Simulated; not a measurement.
Single-point calculation, with input and output: CH4

CH4, computed with RKS B3LYP-D4/def2-TZVPPD.

The input adds 5 ghost centres (basis functions without nuclei or electrons, not drawn) at the places of a partner molecule, so the energy is that in the basis of the pair. The geometry: rigid move from PBE0-D4/def2-TZVP.

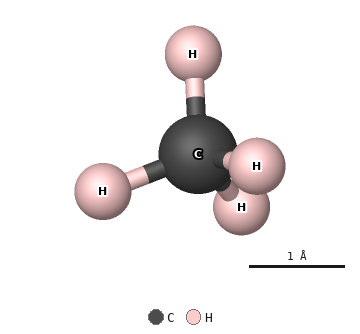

The structure as given in the input (ball-and-stick view, seen at a tilt).

Results in brief

```tsv
quantity	value
outcome	converged
total energy	−1103.1626 eV
mean-field energy	−1103.1248 eV
dispersion energy	−0.0378 eV
SCF solution under orbital rotations	stable
hardware	4 threads of Intel Xeon @ 2.90GHz, 163 GiB of memory available, shared host
wall time	1.8 s (CPU time 5.9 s)
peak memory	0.52 GiB
```

Input
```yaml
crystal:
  periodic: [false, false, false]
  atoms:
    - {symbol: C, position_ang: [-0.189169, -0.160971, -1.784134]}
    - {symbol: H, position_ang: [-0.355282, 0.073358, -2.834874]}
    - {symbol: H, position_ang: [-0.274452, 0.753563, -1.195896]}
    - {symbol: H, position_ang: [0.810097, -0.586178, -1.675626]}
    - {symbol: H, position_ang: [-0.941608, -0.885117, -1.466491]}
basis:
  gaussian:
    orbitals: "def2-TZVPPD.json"
    ghost_atoms:
      - {symbol: O, position_ang: [0.548875, -0.544871, 3.893168]}
      - {symbol: C, position_ang: [0.446192, 0.635481, 4.503924]}
      - {symbol: O, position_ang: [0.211439, 1.675648, 3.963766]}
      - {symbol: H, position_ang: [0.399779, -0.400320, 2.944747]}
      - {symbol: H, position_ang: [0.610088, 0.512278, 5.584002]}
hamiltonian: {xc: {name: B3LYP}, dispersion: d4}
```

Run as:
```bash
dft run in.yaml --threads 4 --pin off --events-out ev --progress --plain --max-ram 9574MiB
```

The program's output
```
Functional definition: B3LYP
  name "B3LYP"
  cite "Stephens, Devlin, Chabalowski & Frisch, J. Phys. Chem. 98, 11623 (1994) doi:10.1021/j100096a001"
  cite "Becke, Phys. Rev. A 38, 3098 (1988) doi:10.1103/PhysRevA.38.3098"
  cite "Lee, Yang & Parr, Phys. Rev. B 37, 785 (1988) doi:10.1103/PhysRevB.37.785"
  cite "Vosko, Wilk & Nusair, Can. J. Phys. 58, 1200 (1980) doi:10.1139/p80-159"
  parameter a0 = 0.2
  parameter ax = 0.72
  parameter ac = 0.81
  exchange = (1 - a0 - ax)*slater_x + ax*b88_x + a0*exact_x
  correlation = (1 - ac)*vwn_rpa_c + ac*lyp_c
1034 factors; their error is unknown
mean field evaluation 1: about -1097.5858 eV, gradient 5.0e1 eV
mean field evaluation 2: about -1095.3996 eV, gradient 5.4e1 eV
mean field evaluation 4: about -1103.1368 eV, gradient 6.7e-2 eV
mean field evaluation 8: about -1103.1246 eV, gradient 1.0e-2 eV
mean field -1103.12458389 eV, -40.5390807332 hartree, gradient 5.9e-5 eV, S^2 0.000000; 0 other end points of the search recorded, 0 dependent functions left out
reference -1103.12477939 eV, -40.5390879178 hartree; 5, 5 occupied and 251, 251 virtual orbitals, 1034 factors
Total energy: -1103.16259578 eV, -40.5404776446 hartree
```
